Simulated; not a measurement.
**GdRh₃Si₂: geometry relaxation (part 1 of 2)**

GdRh₃Si₂ (P6/mmm, 6 atoms in the cell), computed with DFT, LDA, plane waves, PAW, spin-polarised.

The structure derives from a Materials Project entry. Figures and captions count atoms from 1; the log counts them from 0 in places.

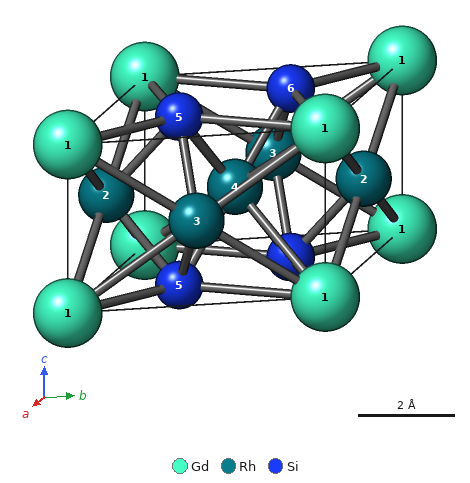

**Figure 1.** The structure as given in the input (ball-and-stick view of the cell of the calculation, seen slightly off an axis; atoms are numbered from 1 in the order of the input). An atom can appear more than once, as a periodic image.

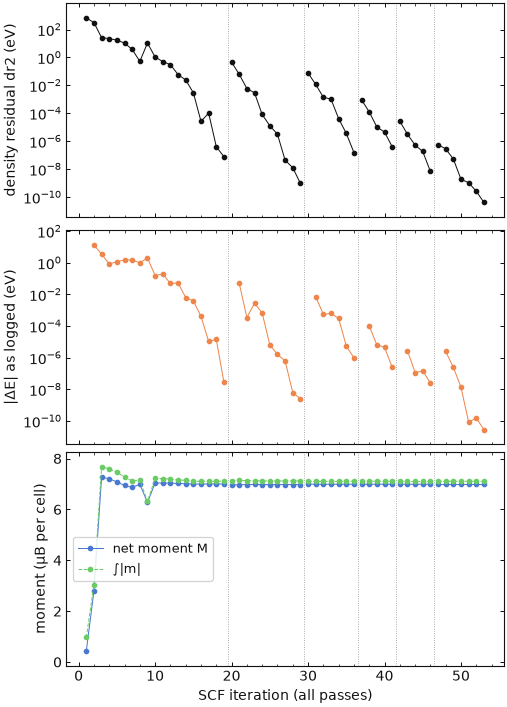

**Figure 2.** Convergence of the self-consistent field: density residual dr2, size of the energy change and magnetic moment against the SCF iteration. The dotted lines part the SCF passes of the relaxation: geometry steps, rejected trials and re-solves on a re-selected basis. The 6 passes take 5 to 19 iterations each, 53 in all. The net moment goes from 0.4 to 7.0 μB per cell.

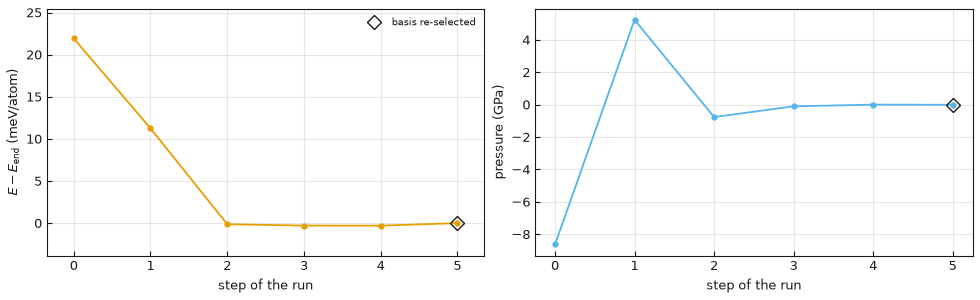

**Figure 3.** Progress of the relaxation, step by step (the first geometry is step 0 here and step 1 in the log).

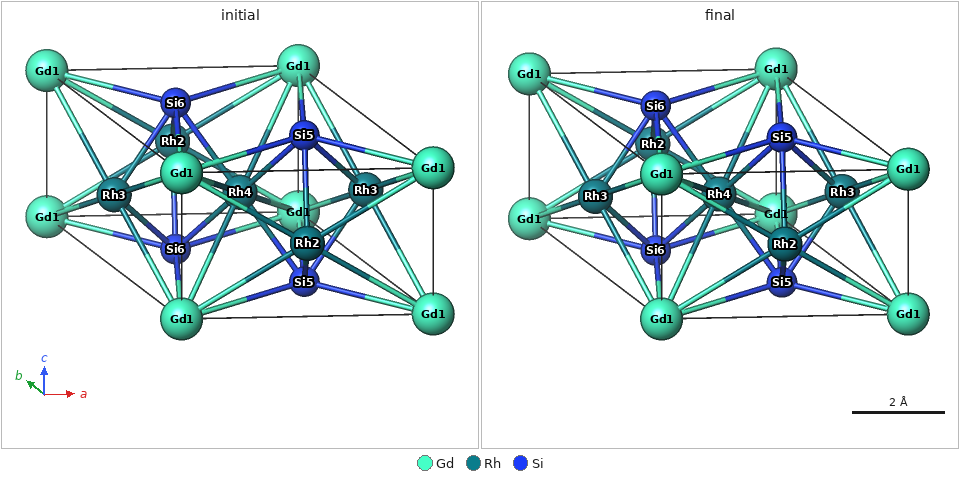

**Figure 4.** Before (left) and after (right) the relaxation, at one scale (ball-and-stick view of the cell of the calculation, seen at an oblique angle). The atoms keep their places relative to the cell (all moves are under 0.005 Å). Cell: a = b 5.531 → 5.423 Å (−2.0 %), c 3.661 → 3.628 Å (−0.9 %). Volume −4.8 %. Among the contacts that change: Gd1–Si5 3.194 → 3.131 Å, Gd1–Rh2 3.317 → 3.262 Å, Rh2–Si5 2.429 → 2.396 Å. The space group stays P6/mmm (No. 191). The energy falls by 22.2 meV per atom in 4 geometry steps. All forces vanish by symmetry, so only the cell relaxes. The pressure goes from −8.62 to −0.01 GPa. A last SCF at the same geometry on a re-selected plane-wave basis shifts the energy by +0.3 meV per atom. (Atoms are counted from 1 in the order of the input.)

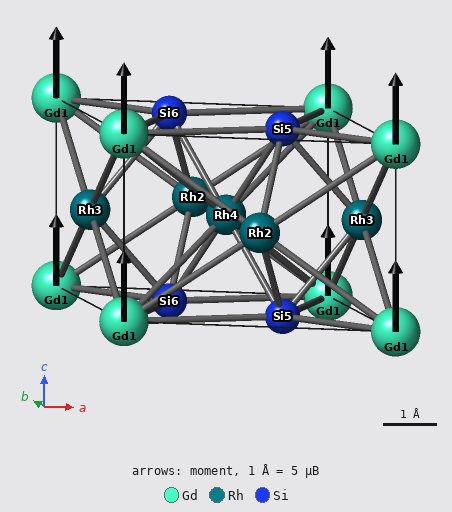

**Figure 5.** Magnetic moments of the sites as black arrows (ball-and-stick view of the cell of the calculation, seen slightly off an axis; atoms are numbered from 1 in the order of the input); small moments hardly show. The run is collinear, so the axis drawn is arbitrary. Site moments: Gd1 (6.94 μB). They are counted near the atoms and needn't add up to the moment of the cell.

These pictures come from the run below.

## Input
```yaml
crystal:
  lattice:
    - [5.53130962, 0.0, 0.0]
    - [-2.76565481, 4.79025464, 0.0]
    - [0.0, 0.0, 3.66105624]
  atoms:
    - { symbol: Gd, position: [0.0, 0.0, 0.0], spin: 7.67 }
    - { symbol: Rh, position: [0.5, 0.0, 0.5] }
    - { symbol: Rh, position: [0.0, 0.5, 0.5] }
    - { symbol: Rh, position: [0.5, 0.5, 0.5] }
    - { symbol: Si, position: [0.6666666667, 0.3333333333, 0.0] }
    - { symbol: Si, position: [0.3333333333, 0.6666666667, 0.0] }
basis:
  ecutwfc: 420
kpoints:
  mp_grid: { grid: [6, 6, 8] }
hamiltonian:
  xc: lda
scf:
  occupations: { method: fermi_dirac, width: 0.05 }
  lower_state_search: "off"
  mixing: { preconditioner: kerker }
output:
  forces: true
  eigenvalues: true
  stress: true
magnetization:
  spin_polarized: true
relax:
  adjacent_minimum: "off"
  f_tol: 0.005
  max_steps: 80
  cell: { stress_tol: 0.05 }
```

Run as:
```bash
dft run input.yaml --threads 8 --pin off --max-ram 14336MiB --backend cpu --events-out ev --progress --plain --runs-dir out
```

## The program's output
```
Engine: dft, x86_64-unknown-linux-gnu
Pseudopotentials: kind: paw
Pseudopotential: Gd, paw, valence charge 18, recommended cutoff 420 eV (normal), Gd.paw
Pseudopotential: Rh, paw, valence charge 17, recommended cutoff 420 eV (normal), Rh.paw
Pseudopotential: Si, paw, valence charge 4, recommended cutoff 420 eV (normal), Si.paw
Functional definition: SPW92
  exchange = slater_x
  correlation = pw_c
Crystal: 6 atoms, lattice volume = 97.005 Å³
Basis set: ecut = 420 eV, 1885 PW (Γ)
Bands: 51, of which v1, the nominal top of the filled ones, is band 39 counted from 1 (38 counted from 0)
Symmetry: 24 space group operations
Space group: P6/mmm (ITA 191), of the structure as read, at distance tolerance 4.6e-5 Å
Magnetic group: BNS 191.233 (UNI 1463), of the structure as read, at distance tolerance 4.6e-5 Å
k-points: 35 of 288
Non-local potential: Gd, projectors of the file, l = 0: 3, l = 1: 2, l = 2: 2, l = 3: 3
Non-local potential: Rh, projectors of the file, l = 0: 3, l = 1: 2, l = 2: 2, l = 3: 1
Non-local potential: Si, projectors of the file, l = 0: 2, l = 1: 2, l = 2: 2
PAW form: soft (Blöchl's): semilocal exchange-correlation on the pseudo side does not see the compensation charge
PAW frozen core: Gd, regenerated for the run's functional, and the local potential with it (the file was generated under x = pbe(κ = 0.804, μ = 0.2195149727645171), c = pbe(β = 0.06672455060314922))
PAW frozen core: Rh, regenerated for the run's functional, and the local potential with it (the file was generated under x = pbe(κ = 0.804, μ = 0.2195149727645171), c = pbe(β = 0.06672455060314922))
PAW frozen core: Si, regenerated for the run's functional, and the local potential with it (the file was generated under x = pbe(κ = 0.804, μ = 0.2195149727645171), c = pbe(β = 0.06672455060314922))
PAW one-centre angular grid: Gd, 590 points (default); XC on 64 Gauss nodes
PAW one-centre angular grid: Rh, 590 points (default); XC on 64 Gauss nodes
PAW one-centre angular grid: Si, 110 points (default); XC on 64 Gauss nodes
Initial density: superposition of atomic densities (chi_scale 0.1, normalization cell, long waves kept (reshape's long-wave potential 0.00 eV rms))
Starting moments: Σ|m| = 7.67 μB on 1 of 6 sites
Initial wavefunctions: pseudopotential atomic-orbital guess
Functional: x = slater, c = lda
spin=Collinear: Kerker preconditioning applied to the charge; magnetization (m = ρ↑ − ρ↓) channel mixes plain (no charge-response kernel on spin).
SCF iter   1: F=—  HF=-29205.848643 eV  |F-HF|=—  |Δ(HF+E_count)|=         —  Δρ=5.08e-1 (↑2.06e-1 ↓5.08e-1)  dr2=6.79e2  dr2_m=3.11e1  M=0.433 μB ∫|m|=0.971 μB  β_m=0.02  ethr=3.10e-3  ⟨swp⟩=6.5  Hψ=13221  notcnv=0  defer=4
Mixer restart at iter 1: flushing history
SCF iter   2: F=—  HF=-29192.417263 eV  |F-HF|=—  |Δ(HF+E_count)|=    1.34e1  Δρ=2.95e-1 (↑1.75e-1 ↓2.95e-1)  dr2=3.16e2  dr2_m=7.57e0  M=2.806 μB ∫|m|=3.040 μB  β_m=0.04  ethr=3.10e-3  ⟨swp⟩=2.7  Hψ=6586  notcnv=0  defer=207
Mixer restart at iter 2: flushing history
SCF iter   3: F=—  HF=-29188.872225 eV  |F-HF|=—  |Δ(HF+E_count)|=    3.55e0  Δρ=1.76e-1 (↑1.32e-1 ↓1.76e-1)  dr2=2.62e1  dr2_m=1.68e1  M=7.273 μB ∫|m|=7.688 μB  β_m=0.11  ethr=3.10e-3  ⟨swp⟩=3.0  Hψ=6362  notcnv=0  defer=209
Mixer restart at iter 3: flushing history
SCF iter   4: F=—  HF=-29188.031571 eV  |F-HF|=—  |Δ(HF+E_count)|=   8.41e-1  Δρ=1.58e-1 (↑1.19e-1 ↓1.58e-1)  dr2=2.25e1  dr2_m=1.34e1  M=7.205 μB ∫|m|=7.592 μB  β_m=0.19  ethr=3.10e-3  ⟨swp⟩=2.0  Hψ=4601  notcnv=0  defer=152
Mixer restart at iter 4: flushing history
SCF iter   5: F=—  HF=-29186.846610 eV  |F-HF|=—  |Δ(HF+E_count)|=    1.18e0  Δρ=1.32e-1 (↑9.94e-2 ↓1.32e-1)  dr2=1.73e1  dr2_m=9.07e0  M=7.087 μB ∫|m|=7.457 μB  β_m=0.32  ethr=3.10e-3  ⟨swp⟩=2.0  Hψ=4044  notcnv=0  defer=152
Mixer restart at iter 5: flushing history
SCF iter   6: F=—  HF=-29185.306082 eV  |F-HF|=—  |Δ(HF+E_count)|=    1.54e0  Δρ=9.44e-2 (↑7.13e-2 ↓9.44e-2)  dr2=1.08e1  dr2_m=4.31e0  M=6.944 μB ∫|m|=7.281 μB  β_m=0.62  ethr=3.10e-3  ⟨swp⟩=2.0  Hψ=4924  notcnv=0  defer=155
Mixer restart at iter 6: flushing history
SCF iter   7: F=—  HF=-29183.812507 eV  |F-HF|=—  |Δ(HF+E_count)|=    1.49e0  Δρ=4.68e-2 (↑3.41e-2 ↓4.68e-2)  dr2=3.75e0  dr2_m=7.77e-1  M=6.866 μB ∫|m|=7.113 μB  β_m=0.30  ethr=3.10e-3  ⟨swp⟩=2.2  Hψ=6234  notcnv=0  defer=145
Mixer restart at iter 7: flushing history
spin-set hold released at iteration 7 (site moments contracting): the magnetisation degrees of freedom join the quasi-Newton model from the next iteration; the mixer history was flushed
SCF iter   8: F=—  HF=-29184.810163 eV  |F-HF|=—  |Δ(HF+E_count)|=   9.98e-1  Δρ=3.61e-2 (↑2.14e-2 ↓3.61e-2)  dr2=5.29e-1  dr2_m=5.93e-1  M=6.989 μB ∫|m|=7.164 μB  β_m=0.65  ethr=3.10e-3  ⟨swp⟩=2.2  Hψ=5630  notcnv=0  defer=148
SCF iter   9: F=—  HF=-29186.843946 eV  |F-HF|=—  |Δ(HF+E_count)|=    2.03e0  Δρ=7.67e-2 (↑2.19e-2 ↓7.67e-2)  dr2=1.08e1  dr2_m=1.11e0  M=6.275 μB ∫|m|=6.316 μB  β_m=0.50  ethr=6.87e-4  ⟨swp⟩=3.0  Hψ=8404  notcnv=0  defer=149
SCF iter  10: F=—  HF=-29186.686760 eV  |F-HF|=—  |Δ(HF+E_count)|=   1.57e-1  Δρ=2.41e-2 (↑7.66e-3 ↓2.41e-2)  dr2=1.07e0  dr2_m=6.85e-2  M=7.044 μB ∫|m|=7.225 μB  β_m=0.40  ethr=6.87e-4  ⟨swp⟩=3.8  Hψ=7901  notcnv=0  defer=157
SCF iter  11: F=—  HF=-29186.488185 eV  |F-HF|=—  |Δ(HF+E_count)|=   1.99e-1  Δρ=1.86e-2 (↑3.18e-3 ↓1.86e-2)  dr2=5.14e-1  dr2_m=6.10e-2  M=7.040 μB ∫|m|=7.212 μB  β_m=0.50  ethr=6.87e-4  ⟨swp⟩=2.7  Hψ=5631  notcnv=0  defer=240
SCF iter  12: F=—  HF=-29186.438585 eV  |F-HF|=—  |Δ(HF+E_count)|=   4.96e-2  Δρ=1.44e-2 (↑1.99e-3 ↓1.44e-2)  dr2=3.06e-1  dr2_m=3.93e-2  M=7.035 μB ∫|m|=7.198 μB  β_m=0.62  ethr=6.68e-4  ⟨swp⟩=1.8  Hψ=3802  notcnv=0  defer=240
SCF iter  13: F=—  HF=-29186.384829 eV  |F-HF|=—  |Δ(HF+E_count)|=   5.38e-2  Δρ=6.49e-3 (↑8.57e-4 ↓6.49e-3)  dr2=5.97e-2  dr2_m=9.40e-3  M=7.022 μB ∫|m|=7.161 μB  β_m=0.48  ethr=3.98e-4  ⟨swp⟩=2.6  Hψ=5030  notcnv=0  defer=238
SCF iter  14: F=—  HF=-29186.378453 eV  |F-HF|=—  |Δ(HF+E_count)|=   6.38e-3  Δρ=4.08e-3 (↑5.27e-4 ↓4.08e-3)  dr2=2.46e-2  dr2_m=3.57e-3  M=7.016 μB ∫|m|=7.147 μB  β_m=0.38  ethr=7.75e-5  ⟨swp⟩=1.5  Hψ=3643  notcnv=0  defer=238
SCF iter  15: F=—  HF=-29186.374492 eV  |F-HF|=—  |Δ(HF+E_count)|=   3.96e-3  Δρ=1.54e-3 (↑1.15e-4 ↓1.54e-3)  dr2=2.96e-3  dr2_m=5.08e-4  M=6.997 μB ∫|m|=7.102 μB  β_m=0.69  ethr=3.19e-5  ⟨swp⟩=2.0  Hψ=5806  notcnv=0  defer=238
SCF iter  16: F=—  HF=-29186.374086 eV  |F-HF|=—  |Δ(HF+E_count)|=   4.06e-4  Δρ=1.31e-4 (↑5.21e-5 ↓1.31e-4)  dr2=2.65e-5  dr2_m=3.12e-6  M=7.003 μB ∫|m|=7.112 μB  β_m=0.83  ethr=3.85e-6  ⟨swp⟩=2.0  Hψ=4224  notcnv=0  defer=238
SCF iter  17: F=—  HF=-29186.374097 eV  |F-HF|=—  |Δ(HF+E_count)|=   1.08e-5  Δρ=2.79e-4 (↑3.28e-5 ↓2.79e-4)  dr2=1.04e-4  dr2_m=1.73e-5  M=7.002 μB ∫|m|=7.110 μB  β_m=0.83  ethr=3.44e-8  ⟨swp⟩=2.0  Hψ=5372  notcnv=0  defer=238
SCF iter  18: F=—  HF=-29186.374082 eV  |F-HF|=—  |Δ(HF+E_count)|=   1.43e-5  Δρ=9.39e-6 (↑7.60e-6 ↓9.39e-6)  dr2=4.10e-7  dr2_m=4.55e-9  M=7.003 μB ∫|m|=7.112 μB  β_m=0.79  ethr=3.44e-8  ⟨swp⟩=2.0  Hψ=5146  notcnv=0  defer=238
SCF iter  19: F=-29186.374082 eV  HF=-29186.374082 eV  |F-HF|=8.35e-8  |Δ(HF+E_count)|=   2.79e-8  Δρ=6.41e-6 (↑2.83e-6 ↓6.41e-6)  dr2=7.75e-8  dr2_m=7.53e-9  M=7.003 μB ∫|m|=7.112 μB  ethr=1.30e-10  ⟨swp⟩=10.8  Hψ=16726  notcnv=0
SCF 1 converged in 19 iterations: F = -29186.374082 eV  dr2 = 7.75e-8
  greatest PAW one-centre occupation: 1.000 electrons in one spin orbital (limit 2), on the Rh atom at site 3 (counted from 0), in its partial waves of l = 0
relax step   1: F+E_penalty+E_count = -29186.37408224 eV  Δ(F+E_penalty+E_count) = +0.000e0 eV  max|allowed force component| = 1.449e-16 eV/Å  Δτ_max = 0.0000 Å  P = -8.623 GPa  Ω = 97.005 Å³  (19 SCF iters, dr2 threshold 1.00e-7 eV, accepted)
Crystal: 6 atoms, lattice volume = 89.933 Å³
Basis set: ecut = 420 eV, 1759 PW (Γ)
Initial density: handed on by an earlier stage of this run
Starting moments: Σ|m| = 7.67 μB on 1 of 6 sites; this step starts from the density that it was given
Initial wavefunctions: those handed on with the density
spin=Collinear: Kerker preconditioning applied to the charge; magnetization (m = ρ↑ − ρ↓) channel mixes plain (no charge-response kernel on spin).
iter 1 solved again at ethr=5.93e-4 eV; its pass at ethr=3.10e-3 eV (dr2=4.57e-1 eV) is discarded
SCF iter   1: F=—  HF=-29186.485934 eV  |F-HF|=—  |Δ(HF+E_count)|=         —  Δρ=1.19e-2 (↑1.18e-2 ↓1.19e-2)  dr2=4.59e-1  dr2_m=5.29e-2  M=6.956 μB ∫|m|=7.136 μB  β_m=0.30  ethr=5.93e-4  ⟨swp⟩=2.0  Hψ=17467  notcnv=0
SCF iter   2: F=—  HF=-29186.436324 eV  |F-HF|=—  |Δ(HF+E_count)|=   4.96e-2  Δρ=8.20e-3 (↑6.38e-3 ↓8.20e-3)  dr2=6.20e-2  dr2_m=3.38e-2  M=6.976 μB ∫|m|=7.147 μB  β_m=0.41  ethr=5.93e-4  ⟨swp⟩=2.0  Hψ=4171  notcnv=0
SCF iter   3: F=—  HF=-29186.435974 eV  |F-HF|=—  |Δ(HF+E_count)|=   3.50e-4  Δρ=3.38e-3 (↑3.38e-3 ↓3.27e-3)  dr2=5.98e-3  dr2_m=7.59e-3  M=6.979 μB ∫|m|=7.128 μB  β_m=0.53  ethr=8.05e-5  ⟨swp⟩=2.2  Hψ=5960  notcnv=0
SCF iter   4: F=—  HF=-29186.438756 eV  |F-HF|=—  |Δ(HF+E_count)|=   2.78e-3  Δρ=2.21e-3 (↑7.87e-4 ↓2.21e-3)  dr2=2.93e-3  dr2_m=1.36e-3  M=6.983 μB ∫|m|=7.137 μB  β_m=0.51  ethr=7.77e-6  ⟨swp⟩=2.3  Hψ=6531  notcnv=0  defer=11
SCF iter   5: F=—  HF=-29186.438081 eV  |F-HF|=—  |Δ(HF+E_count)|=   6.75e-4  Δρ=1.84e-4 (↑1.40e-4 ↓1.84e-4)  dr2=8.26e-5  dr2_m=5.80e-6  M=6.979 μB ∫|m|=7.123 μB  β_m=0.75  ethr=3.81e-6  ⟨swp⟩=2.0  Hψ=4944  notcnv=0  defer=11
SCF iter   6: F=—  HF=-29186.438075 eV  |F-HF|=—  |Δ(HF+E_count)|=   6.55e-6  Δρ=8.38e-5 (↑4.98e-5 ↓8.38e-5)  dr2=1.29e-5  dr2_m=1.60e-6  M=6.979 μB ∫|m|=7.121 μB  β_m=0.77  ethr=1.07e-7  ⟨swp⟩=2.1  Hψ=5555  notcnv=0  defer=11
SCF iter   7: F=—  HF=-29186.438073 eV  |F-HF|=—  |Δ(HF+E_count)|=   1.65e-6  Δρ=3.26e-5 (↑1.91e-5 ↓3.26e-5)  dr2=3.17e-6  dr2_m=1.47e-7  M=6.979 μB ∫|m|=7.121 μB  β_m=0.88  ethr=1.67e-8  ⟨swp⟩=1.3  Hψ=3604  notcnv=0  defer=11
iter 8 did not close the SCF: its close was put off until two iterations running show no level that it waits for move by more than its bar (scf_convergence_deferred on its scf_iter line)
SCF iter   8: F=-29186.438073 eV  HF=-29186.438073 eV  |F-HF|=1.69e-8  |Δ(HF+E_count)|=   6.28e-7  Δρ=4.50e-6 (↑2.26e-6 ↓4.50e-6)  dr2=4.40e-8  dr2_m=3.18e-9  M=6.980 μB ∫|m|=7.121 μB  β_m=0.94  ethr=7.79e-10  ⟨swp⟩=6.6  Hψ=15942  notcnv=0
iter 9 did not close the SCF: its close was put off until two iterations running show no level that it waits for move by more than its bar (scf_convergence_deferred on its scf_iter line)
SCF iter   9: F=-29186.438073 eV  HF=-29186.438073 eV  |F-HF|=9.33e-9  |Δ(HF+E_count)|=   6.36e-9  Δρ=2.15e-6 (↑1.23e-6 ↓2.15e-6)  dr2=1.28e-8  dr2_m=3.10e-10  M=6.980 μB ∫|m|=7.121 μB  β_m=0.97  ethr=5.72e-11  ⟨swp⟩=1.6  Hψ=8848  notcnv=0
SCF iter  10: F=-29186.438073 eV  HF=-29186.438073 eV  |F-HF|=9.97e-10  |Δ(HF+E_count)|=   2.58e-9  Δρ=3.64e-7 (↑3.64e-7 ↓3.49e-7)  dr2=9.70e-10  dr2_m=1.36e-11  M=6.980 μB ∫|m|=7.121 μB  ethr=1.66e-11  ⟨swp⟩=2.0  Hψ=7830  notcnv=0
SCF 2 converged in 10 iterations: F = -29186.438073 eV  dr2 = 9.70e-10
relax step   2: F+E_penalty+E_count = -29186.43807254 eV  Δ(F+E_penalty+E_count) = -6.399e-2 eV  max|allowed force component| = 1.079e-16 eV/Å  Δτ_max = 0.0000 Å  P = +5.239 GPa  Ω = 89.933 Å³  energy of the carried Pulay correction = +3.144e-3 eV  (10 SCF iters, dr2 threshold 6.00e-7 eV, accepted)
Crystal: 6 atoms, lattice volume = 92.745 Å³
Basis set: ecut = 420 eV, 1771 PW (Γ)
spin=Collinear: Kerker preconditioning applied to the charge; magnetization (m = ρ↑ − ρ↓) channel mixes plain (no charge-response kernel on spin).
iter 1 solved again at ethr=9.86e-5 eV; its pass at ethr=3.10e-3 eV (dr2=7.59e-2 eV) is discarded
```

The run behind this (6 atoms in its input) took 6.1 s on 8 threads of AMD EPYC 9R45 (Zen 5), with a peak memory of 0.78 GiB. The host was shared with other jobs. The program was a development build.
